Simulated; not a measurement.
# Sb_Li (site 2) in Li5SbO5 (C2/m), charge +1

How does the lattice of Li5SbO5 (C2/m) respond to Sb_Li (site 2) at charge +1, and which states lie at the filling edge? The model is a cell of 88 host atoms with 1 Li taken out and 1 Sb put in.

Method: plane-wave PAW DFT, PBEsol; relaxation and single points of a defect supercell at fixed charge in a uniform background.

## Step 1: The starting structure

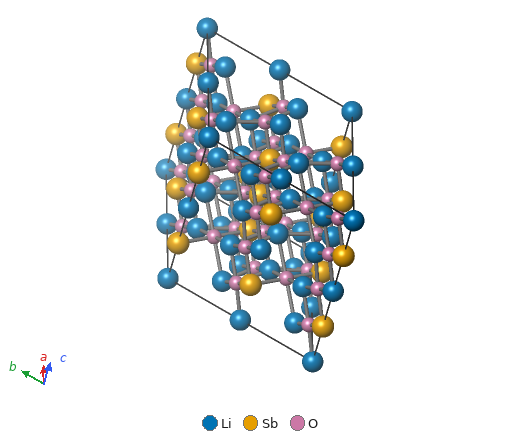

The cell as given, from a free direction (lithium blue, antimony orange, oxygen pink). Bonds to atoms that aren't drawn are left out. Some periodic images of atoms are drawn too.

The cell holds 88 atoms: 39 Li, 9 Sb and 40 O. Cell: a = 10.478 Å, b = 10.478 Å, c = 11.601 Å, α = 107.4°, β = 107.4°, γ = 45.2°. It derives from Li5SbO5 (space group C2/m). Nearest the centre at fractional (0.500, 0.500, 0.750): Sb79 at 0.00 Å, O84 at 1.95 Å, O22 at 1.95 Å, O20 at 2.12 Å, O87 at 2.12 Å, Li78 at 2.64 Å, Li16 at 2.64 Å, Sb72 at 2.90 Å. The cell carries charge +1.

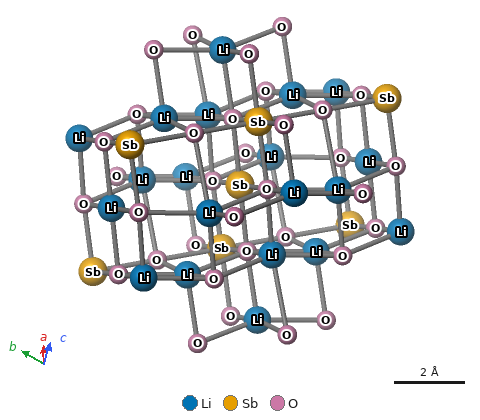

The atoms within 5 Å of the centre.

Known beforehand: the electronic dielectric constant, (3.28, 3.42, 3.24), and the static one, principal values (10.17, 11.71, 14.19), from a response run on this crystal (DFPT, PBEsol) at that run's own cell.

The cell's shortest repeat is 8.1 Å.

Spin is on, and the cell's moment is fixed at 1 μB.

## Step 2: Relaxation, PBEsol

Random displacements of about 0.05 Å break the site symmetry at the start, so that the relaxation can reach a distorted minimum if there is one. Forces are taken at one point at (¼, ¼, ¼). The cell holds 1 electron fewer than the neutral one, with a uniform background that keeps it neutral on the whole. The electron count is odd, so at least one spin is unpaired; this run locks the moment at 1 μB.

File qp1_M1.relax/input.yaml:

```yaml
crystal:
  lattice:
    - [9.67252098, -4.02857631, -0.00426999]
    - [9.67252098, 4.02857631, -0.00426999]
    - [-3.76185093, 0.0, 10.97365032]
  atoms:
    - { symbol: Li, position: [0.14416166, 0.14416166, 0.32854629] }
    - { symbol: Li, position: [0.0, 0.0, 0.25] }
    - { symbol: Li, position: [0.34427385, 0.34427385, 0.43001391] }
    - { symbol: Li, position: [0.15572615, 0.15572615, 0.06998609] }
    - { symbol: Li, position: [0.35583834, 0.35583834, 0.17145371] }
    - { symbol: Sb, position: [0.0, 0.0, 0.0] }
    - { symbol: O, position: [0.07251339, 0.07251339, 0.41288109] }
    - { symbol: O, position: [0.25, 0.25, 0.0] }
    - { symbol: O, position: [0.42104472, 0.42104472, 0.34073076] }
    - { symbol: O, position: [0.07895528, 0.07895528, 0.15926924] }
    - { symbol: O, position: [0.42748661, 0.42748661, 0.08711891] }
    - { symbol: Li, position: [0.14416166, 0.14416166, 0.82854629] }
    - { symbol: Li, position: [0.0, 0.0, 0.75] }
    - { symbol: Li, position: [0.34427385, 0.34427385, 0.93001391] }
    - { symbol: Li, position: [0.15572615, 0.15572615, 0.56998609] }
    - { symbol: Li, position: [0.35583834, 0.35583834, 0.67145371] }
    - { symbol: Sb, position: [0.0, 0.0, 0.5] }
    - { symbol: O, position: [0.07251339, 0.07251339, 0.91288109] }
    - { symbol: O, position: [0.25, 0.25, 0.5] }
    - { symbol: O, position: [0.42104472, 0.42104472, 0.84073076] }
    - { symbol: O, position: [0.07895528, 0.07895528, 0.65926924] }
    - { symbol: O, position: [0.42748661, 0.42748661, 0.58711891] }
    - { symbol: Li, position: [0.14416166, 0.64416166, 0.32854629] }
    - { symbol: Li, position: [0.0, 0.5, 0.25] }
    - { symbol: Li, position: [0.34427385, 0.84427385, 0.43001391] }
    - { symbol: Li, position: [0.15572615, 0.65572615, 0.06998609] }
    - { symbol: Li, position: [0.35583834, 0.85583834, 0.17145371] }
    - { symbol: Sb, position: [0.0, 0.5, 0.0] }
    - { symbol: O, position: [0.07251339, 0.57251339, 0.41288109] }
    - { symbol: O, position: [0.25, 0.75, 0.0] }
    - { symbol: O, position: [0.42104472, 0.92104472, 0.34073076] }
    - { symbol: O, position: [0.07895528, 0.57895528, 0.15926924] }
    - { symbol: O, position: [0.42748661, 0.92748661, 0.08711891] }
    - { symbol: Li, position: [0.14416166, 0.64416166, 0.82854629] }
    - { symbol: Li, position: [0.0, 0.5, 0.75] }
    - { symbol: Li, position: [0.34427385, 0.84427385, 0.93001391] }
    - { symbol: Li, position: [0.15572615, 0.65572615, 0.56998609] }
    - { symbol: Li, position: [0.35583834, 0.85583834, 0.67145371] }
    - { symbol: Sb, position: [0.0, 0.5, 0.5] }
    - { symbol: O, position: [0.07251339, 0.57251339, 0.91288109] }
    - { symbol: O, position: [0.25, 0.75, 0.5] }
    - { symbol: O, position: [0.42104472, 0.92104472, 0.84073076] }
    - { symbol: O, position: [0.07895528, 0.57895528, 0.65926924] }
    - { symbol: O, position: [0.42748661, 0.92748661, 0.58711891] }
    - { symbol: Li, position: [0.64416166, 0.14416166, 0.32854629] }
    - { symbol: Li, position: [0.5, 0.0, 0.25] }
    - { symbol: Li, position: [0.84427385, 0.34427385, 0.43001391] }
    - { symbol: Li, position: [0.65572615, 0.15572615, 0.06998609] }
    - { symbol: Li, position: [0.85583834, 0.35583834, 0.17145371] }
    - { symbol: Sb, position: [0.5, 0.0, 0.0] }
    - { symbol: O, position: [0.57251339, 0.07251339, 0.41288109] }
    - { symbol: O, position: [0.75, 0.25, 0.0] }
    - { symbol: O, position: [0.92104472, 0.42104472, 0.34073076] }
    - { symbol: O, position: [0.57895528, 0.07895528, 0.15926924] }
    - { symbol: O, position: [0.92748661, 0.42748661, 0.08711891] }
    - { symbol: Li, position: [0.64416166, 0.14416166, 0.82854629] }
    - { symbol: Li, position: [0.5, 0.0, 0.75] }
    - { symbol: Li, position: [0.84427385, 0.34427385, 0.93001391] }
    - { symbol: Li, position: [0.65572615, 0.15572615, 0.56998609] }
    - { symbol: Li, position: [0.85583834, 0.35583834, 0.67145371] }
    - { symbol: Sb, position: [0.5, 0.0, 0.5] }
    - { symbol: O, position: [0.57251339, 0.07251339, 0.91288109] }
    - { symbol: O, position: [0.75, 0.25, 0.5] }
    - { symbol: O, position: [0.92104472, 0.42104472, 0.84073076] }
    - { symbol: O, position: [0.57895528, 0.07895528, 0.65926924] }
    - { symbol: O, position: [0.92748661, 0.42748661, 0.58711891] }
    - { symbol: Li, position: [0.64416166, 0.64416166, 0.32854629] }
    - { symbol: Li, position: [0.5, 0.5, 0.25] }
    - { symbol: Li, position: [0.84427385, 0.84427385, 0.43001391] }
    - { symbol: Li, position: [0.65572615, 0.65572615, 0.06998609] }
    - { symbol: Li, position: [0.85583834, 0.85583834, 0.17145371] }
    - { symbol: Sb, position: [0.5, 0.5, 0.0] }
    - { symbol: O, position: [0.57251339, 0.57251339, 0.41288109] }
    - { symbol: O, position: [0.75, 0.75, 0.0] }
    - { symbol: O, position: [0.92104472, 0.92104472, 0.34073076] }
    - { symbol: O, position: [0.57895528, 0.57895528, 0.15926924] }
    - { symbol: O, position: [0.92748661, 0.92748661, 0.08711891] }
    - { symbol: Li, position: [0.64416166, 0.64416166, 0.82854629] }
    - { symbol: Sb, position: [0.5, 0.5, 0.75] }
    - { symbol: Li, position: [0.84427385, 0.84427385, 0.93001391] }
    - { symbol: Li, position: [0.65572615, 0.65572615, 0.56998609] }
    - { symbol: Li, position: [0.85583834, 0.85583834, 0.67145371] }
    - { symbol: Sb, position: [0.5, 0.5, 0.5] }
    - { symbol: O, position: [0.57251339, 0.57251339, 0.91288109] }
    - { symbol: O, position: [0.75, 0.75, 0.5] }
    - { symbol: O, position: [0.92104472, 0.92104472, 0.84073076] }
    - { symbol: O, position: [0.57895528, 0.57895528, 0.65926924] }
    - { symbol: O, position: [0.92748661, 0.92748661, 0.58711891] }
  host:
    repeats: [2, 2, 2]
    atoms:
      - { symbol: Li, position: [0.28832333, 0.28832333, 0.65709259] }
      - { symbol: Li, position: [0.0, 0.0, 0.5] }
      # ... 9 more atoms of the perfect host
total_charge: 1
basis:
  ecutwfc: 420
  xc_grid: 2
hamiltonian:
  xc: pbesol
kpoints:
  mp_grid: { grid: [1, 1, 1], shift: [0.25, 0.25, 0.25] }
magnetization:
  spin_polarized: true
  initial_magnetization: 1
  spin_locking: { lock_magnetization: hard }
scf:
  occupations: { method: fixed }
  max_iter: 60
output:
  forces: true
  charged_corrections:
    epsilon: [3.28, 3.42, 3.24]
    static_epsilon: [[14.06, 0.0, 0.71], [0.0, 11.71, 0.0], [0.71, 0.0, 10.3]]
    defect_position: [0.5, 0.5, 0.75]
relax:
  f_tol: 0.02
  max_steps: 80
  random_displacement: { amplitude: 0.05, seed: 7770 }
checkpoint:
  write: "../qp1_M1.relax.run"
  compress: false
  write_wavefunctions: true
  write_every: 100000
```

Started as:

```
> dft run input.yaml --threads 4 --pin off --max-ram 7536MiB --backend cpu --events-out ev --progress --plain --runs-dir out
```

Numbers of over 12 decimals in the logs are rounded to 6 here.

Log:

```text
[... repeated set-up lines and file paths are left out, and long positions are rounded to six places ...]
Engine: dft, aarch64-unknown-linux-gnu
Pseudopotentials: kind: paw
Pseudopotential: Li, paw, valence charge 3, recommended cutoff 420 eV (normal), Li.paw
Pseudopotential: Sb, paw, valence charge 15, recommended cutoff 420 eV (normal), Sb.paw
Pseudopotential: O, paw, valence charge 6, recommended cutoff 420 eV (normal), O.paw
Functional definition: PBEsol
  exchange = pbesol_x
  correlation = pbesol_c
Crystal: 88 atoms, lattice volume = 855.080 Å³
Basis set: ecut = 420 eV, 16739 PW (Γ), exchange–correlation on 144×144×160 points (8 copies of the dense FFT grid, shifted against one another)
Bands: 334, of which v1, the nominal top of the filled ones, is band 246 counted from 1 (245 counted from 0)
Symmetry: 1 space group operations
k-points: 1
Non-local potential: Li, projectors of the file, l = 0: 3, l = 1: 2, l = 2: 1
Non-local potential: Sb, projectors of the file, l = 0: 2, l = 1: 2, l = 2: 2, l = 3: 2
Non-local potential: O, projectors of the file, l = 0: 2, l = 1: 2, l = 2: 1
PAW form: soft (Blöchl's): semilocal exchange-correlation on the pseudo side does not see the compensation charge
PAW frozen core: Sb, regenerated for the run's functional, and the local potential with it (the file was generated under x = pbe(κ = 0.804, μ = 0.219515), c = pbe(β = 0.066725))
PAW frozen core: O, regenerated for the run's functional, and the local potential with it (the file was generated under x = pbe(κ = 0.804, μ = 0.219515), c = pbe(β = 0.066725))
PAW one-centre angular grid: Li, 110 points (default); XC on 64 Gauss nodes
PAW one-centre angular grid: Sb, 590 points (default); XC on 64 Gauss nodes
PAW one-centre angular grid: O, 110 points (default); XC on 64 Gauss nodes
Initial density: superposition of atomic densities (chi_scale 0.1, normalization cell, long waves kept (reshape's long-wave potential 0.22 eV rms))
Starting moments: Σ|m| = 1 μB on 88 of 88 sites
Initial wavefunctions: pseudopotential atomic-orbital guess
Functional: x = pbesol(κ = 0.804, μ = 0.123457), c = pbesol(β = 0.046)
SCF iter   1: F=—  HF=-88107.790912 eV  |F-HF|=—  |Δ(HF+E_count)|=         —  Δρ=4.04e-2 (↑3.92e-2 ↓4.04e-2)  dr2=5.76e1  dr2_m=9.00e-2  M=1.000 μB ∫|m|=1.034 μB  β_m=0.30  ethr=3.10e-3  ⟨swp⟩=4.0  Hψ=2134  notcnv=0  defer=172
preconditioner: auto → Resta (q_TF=auto, 2.487 Å⁻¹)  ε∞=3.1  [insulator: Δε(μ)=1.042 eV  Ē_g=15.578 eV  n_scr=214 (ndim 8)  ℏωp=22.8 eV  f_vac=0.000  ε∞_Penn≈3.1]
spin=Collinear: Resta preconditioning applied to the charge; magnetization (m = ρ↑ − ρ↓) channel mixes plain (no charge-response kernel on spin).
SCF iter   2: F=—  HF=-88096.503339 eV  |F-HF|=—  |Δ(HF+E_count)|=    1.13e1  Δρ=2.63e-2 (↑2.54e-2 ↓2.63e-2)  dr2=2.20e1  dr2_m=4.82e-2  M=1.000 μB ∫|m|=1.035 μB  β_m=0.51  ethr=3.10e-3  ⟨swp⟩=2.0  Hψ=862  notcnv=0  defer=168
SCF iter   3: F=—  HF=-88090.337019 eV  |F-HF|=—  |Δ(HF+E_count)|=    6.17e0  Δρ=8.22e-3 (↑8.04e-3 ↓8.22e-3)  dr2=2.67e0  dr2_m=4.83e-3  M=1.000 μB ∫|m|=1.046 μB  β_m=0.55  ethr=3.10e-3  ⟨swp⟩=3.0  Hψ=1076  notcnv=0  defer=171
SCF iter   4: F=—  HF=-88089.880811 eV  |F-HF|=—  |Δ(HF+E_count)|=   4.56e-1  Δρ=2.83e-3 (↑2.81e-3 ↓2.83e-3)  dr2=3.57e-1  dr2_m=1.73e-4  M=1.000 μB ∫|m|=1.058 μB  β_m=0.61  ethr=5.45e-4  ⟨swp⟩=2.0  Hψ=733  notcnv=0  defer=173
SCF iter   5: F=—  HF=-88089.885358 eV  |F-HF|=—  |Δ(HF+E_count)|=   4.55e-3  Δρ=1.33e-3 (↑1.33e-3 ↓1.31e-3)  dr2=8.16e-2  dr2_m=2.15e-5  M=1.000 μB ∫|m|=1.060 μB  β_m=0.69  ethr=7.27e-5  ⟨swp⟩=2.0  Hψ=995  notcnv=0  defer=173
SCF iter   6: F=—  HF=-88089.908687 eV  |F-HF|=—  |Δ(HF+E_count)|=   2.33e-2  Δρ=4.57e-4 (↑4.54e-4 ↓4.57e-4)  dr2=8.25e-3  dr2_m=6.03e-6  M=1.000 μB ∫|m|=1.062 μB  β_m=0.76  ethr=1.66e-5  ⟨swp⟩=2.0  Hψ=811  notcnv=0  defer=173
SCF iter   7: F=—  HF=-88089.914729 eV  |F-HF|=—  |Δ(HF+E_count)|=   6.04e-3  Δρ=3.95e-4 (↑3.91e-4 ↓3.95e-4)  dr2=4.97e-3  dr2_m=1.13e-6  M=1.000 μB ∫|m|=1.062 μB  β_m=0.67  ethr=1.68e-6  ⟨swp⟩=2.0  Hψ=825  notcnv=0  defer=173
SCF iter   8: F=—  HF=-88089.915322 eV  |F-HF|=—  |Δ(HF+E_count)|=   5.93e-4  Δρ=9.97e-5 (↑9.97e-5 ↓9.94e-5)  dr2=3.46e-4  dr2_m=1.64e-7  M=1.000 μB ∫|m|=1.061 μB  β_m=0.74  ethr=1.01e-6  ⟨swp⟩=2.0  Hψ=813  notcnv=0  defer=173
SCF iter   9: F=—  HF=-88089.915749 eV  |F-HF|=—  |Δ(HF+E_count)|=   4.27e-4  Δρ=4.75e-5 (↑4.67e-5 ↓4.75e-5)  dr2=6.95e-5  dr2_m=1.60e-8  M=1.000 μB ∫|m|=1.061 μB  β_m=0.71  ethr=7.05e-8  ⟨swp⟩=2.0  Hψ=791  notcnv=0  defer=173
SCF iter  10: F=—  HF=-88089.915781 eV  |F-HF|=—  |Δ(HF+E_count)|=   3.18e-5  Δρ=2.68e-5 (↑2.67e-5 ↓2.68e-5)  dr2=2.14e-5  dr2_m=7.18e-9  M=1.000 μB ∫|m|=1.061 μB  β_m=0.64  ethr=1.42e-8  ⟨swp⟩=2.0  Hψ=823  notcnv=0  defer=173
SCF iter  11: F=-88089.915786 eV  HF=-88089.915785 eV  |F-HF|=9.42e-7  |Δ(HF+E_count)|=   4.01e-6  Δρ=7.81e-6 (↑7.78e-6 ↓7.81e-6)  dr2=2.05e-6  dr2_m=1.46e-9  M=1.000 μB ∫|m|=1.061 μB  ethr=2.04e-9  ⟨swp⟩=3.0  Hψ=1490  notcnv=0
SCF 1 converged in 11 iterations: F = -88089.915786 eV  dr2 = 2.05e-6
  greatest PAW one-centre occupation: 1.000 electrons in one spin orbital (limit 2), on the Li atom at site 15 (counted from 0), in its partial waves of l = 0
[...]
relax step   4: F+E_penalty+E_count = -88093.38844649 eV  Δ(F+E_penalty+E_count) = -1.505e-1 eV  max|allowed force component| = 5.409e-1 eV/Å  Δτ_max = 0.1968 Å  (8 SCF iters, dr2 threshold 1.84e-5 eV, accepted)
relax step   5: F+E_penalty+E_count = -88093.41798278 eV  Δ(F+E_penalty+E_count) = -2.954e-2 eV  max|allowed force component| = 3.837e-1 eV/Å  Δτ_max = 0.1729 Å  (6 SCF iters, dr2 threshold 7.68e-5 eV, accepted)
relax step   6: F+E_penalty+E_count = -88093.47846545 eV  Δ(F+E_penalty+E_count) = -6.048e-2 eV  max|allowed force component| = 1.817e-1 eV/Å  Δτ_max = 0.1470 Å  (6 SCF iters, dr2 threshold 7.41e-5 eV, accepted)
relax step   7: F+E_penalty+E_count = -88093.50098600 eV  Δ(F+E_penalty+E_count) = -2.252e-2 eV  max|allowed force component| = 3.598e-2 eV/Å  Δτ_max = 0.0649 Å  (7 SCF iters, dr2 threshold 7.40e-6 eV, accepted)
[...]
relax step   8: F+E_penalty+E_count = -88093.50511079 eV  Δ(F+E_penalty+E_count) = -4.125e-3 eV  max|allowed force component| = 1.633e-2 eV/Å  Δτ_max = 0.0452 Å  (9 SCF iters, accepted)
NSCF: frozen V_eff on 1 k-points
the band table was solved once a step of the walk had ended and its energy, with any forces and stress, was formed, with the checks that follow a solve (3045 applications of the Hamiltonian). They found nothing against the state; [...]
SCF converged after 9 iterations
Stability checked in part: among states of this total moment the steps that led to this state did not find it unstable. No probe was made; neither looks for a lower state of another moment (fixed_total_moment; see scf.lower_state_search)
Magnetization: 1.0000 μB (246.0000 up, 245.0000 down)
Absolute magnetization: 1.0590 μB (∫|ρ↑−ρ↓|, with the PAW one-centre terms)
Spin contamination: 0.0015 ħ² per cell (⟨S²⟩ above its minimum at these occupations)
Per-site moments (μB) at R_I (Å): [(-4.2867316516621013e-7, 0.795011), (1.2668025121939845e-5, 0.806277), (0.00154549, 0.801454), [... 85 left out ...]
Free energy (F): -88093.505111 eV
Harris-Foulkes:  -88093.505111 eV  (|F-HF|=9.43e-9)
Internal energy: -88093.505111 eV  (E = F + TS)
E sigma→0 (E₀):  -88093.505111 eV
Fermi energy:    7.501313 (↑ 7.501313, ↓ 5.695363) eV
--- Per-component energies (eV) ---
  E_band       = -5064.379522
  E_kinetic    = 9812.584795
  E_local      = -37067.391714  (includes V_loc(G=0)·N_el)
  E_nonlocal   = 3998.973571
  E_hartree    = 14926.868409
  E_xc         = -4601.331457
  E_vxc        = -5197.415423  (∫ρ·V_xc dr)
  E_paw        = -47437.291431  (= ΣΔE_a)
  E_vpaw       = -6464.965011  (= ΣTr[D̂ρ^β])
  E_aug_tail   = 0.098159  (compensation charges beyond the density's cutoff)
  E_ewald      = -27730.413672
  E_core_change = 4.398229  (= ΣΔE_core)
  E_smearing   = -0.000000  (= −TS)
  E_closure    = -0.000000  (closes the sum)
  E_deformation_potential = 16.811673  (in the stress; not in F)
  Σ components = -88093.505111   (vs F -88093.505111, Δ=0.00e0)
--- Forces (eV/Å), atoms counted from 1 ---
  atom   1  Li     0.00179287     0.00166846     0.00015768
  atom   2  Li    -0.00014435     0.00173130    -0.00105053
  [... 13 atoms left out ...]
  atom  16  Li    -0.00469780     0.00235090     0.00247456
  [... 3 atoms left out ...]
  atom  20  O      0.00566542     0.00665501    -0.00363790
  [... 1 atom left out ...]
  atom  22  O     -0.00034007    -0.01130802     0.00307458
  [... 35 atoms left out ...]
  atom  58  Li     0.00458432     0.00165133     0.00519267
  [... 13 atoms left out ...]
  atom  72  Sb    -0.01183310     0.00835520     0.00889697
  [... 5 atoms left out ...]
  atom  78  Li     0.00365056     0.00019140    -0.00185665
  atom  79  Sb    -0.00326538    -0.01632568    -0.00284751
  [... 3 atoms left out ...]
  atom  83  Sb    -0.00228655     0.00936437    -0.00731257
  atom  84  O      0.00270164    -0.00946090    -0.00479477
  [... 2 atoms left out ...]
  atom  87  O      0.00043982     0.00458160     0.00447537
  [... 1 atom left out ...]
  max |Σ_I F_I| component: 2.98e-5 eV/Å
--- Charged-cell corrections in eV (Makov–Payne, q = +1.000 e, ε = [[14.060, 0.000, 0.710], [0.000, 11.710, 0.000], [0.710, 0.000, 10.300]]) ---
  F (periodic)     = -88093.505111  (uncorrected; the corrections below are reported, never added to it)
  E_corr1          = +0.174125  (monopole, q²α_M/2ε̄L, of the cell on which ε is isotropic)
  F Makov-Payne    = -88093.330986  (F + E_corr1; no measured alignment; for a localised charge, not one spread in a band: unchecked)
  no potential alignment in this run, which stands beside a crystal: run the host's input off dft write-host-input, and read the two finished runs by dft place-levels (neither reads a slab, a wire or a sheet, whose cell leaves a vacuum)
--- Band table (eV) ---
  k-point 0 ↑: bands = ["-37.1130", "-37.1110", "-37.0352", "-36.9417", [... 326 left out ...] "17.4302", "17.5842", "17.6635", "17.6971"]
  k-point 0 ↓: bands = ["-37.1135", "-37.1115", "-37.0348", "-36.9417", [... 326 left out ...] "17.4500", "17.6112", "17.6915", "17.7259"]
--- Relaxed structure (8 steps of the walk, 8 accepted, 0 SCFs on fresh bases) ---
  F+E_penalty+E_count = -88093.50511079 eV   max|allowed force component| = 1.633e-2 eV/Å
  atoms:
    - { symbol: Li, position: [0.144117, 0.142393, 0.327150] }
    - { symbol: Li, position: [-0.002657, 0.002825, 0.250231] }
    [... 13 atoms left out ...]
    - { symbol: Li, position: [0.347240, 0.340417, 0.661202] }
    [... 3 atoms left out ...]
    - { symbol: O, position: [0.413140, 0.428917, 0.847156] }
    [... 1 atom left out ...]
    - { symbol: O, position: [0.421510, 0.424202, 0.573160] }
    [... 35 atoms left out ...]
    - { symbol: Li, position: [0.846804, 0.337717, 0.927239] }
    [... 13 atoms left out ...]
    - { symbol: Sb, position: [0.503945, 0.498020, 0.012950] }
    [... 5 atoms left out ...]
    - { symbol: Li, position: [0.659738, 0.653052, 0.839271] }
    - { symbol: Sb, position: [0.443508, 0.556725, 0.750244] }
    [... 3 atoms left out ...]
    - { symbol: Sb, position: [0.502191, 0.496249, 0.487477] }
    - { symbol: O, position: [0.576206, 0.578503, 0.927318] }
    [... 2 atoms left out ...]
    - { symbol: O, position: [0.571070, 0.587213, 0.653257] }
    [... 1 atom left out ...]
```

Elapsed: 7.2 min, on 4 threads of Arm Neoverse N1, shared host; peak memory 3.3 GiB.

(Part 1 of 2 ends here.)

[Logs are printed without paths, hosts, clocks, repeated set-up lines and the standing remarks that a program may print on its own settings, such as how far it seeks lower states.]

[Hosts, paths, dates, database ids (printed as entryN), source tags and the programs' standing remarks are cut or masked in the printed files.]

[A defect's name tells the site on which it was built; relaxed atoms can leave that site.]

[For some hosts the program warned that the k-mesh of the response run may be too coarse for force constants and the static dielectric constant; such warnings are not shown here.]
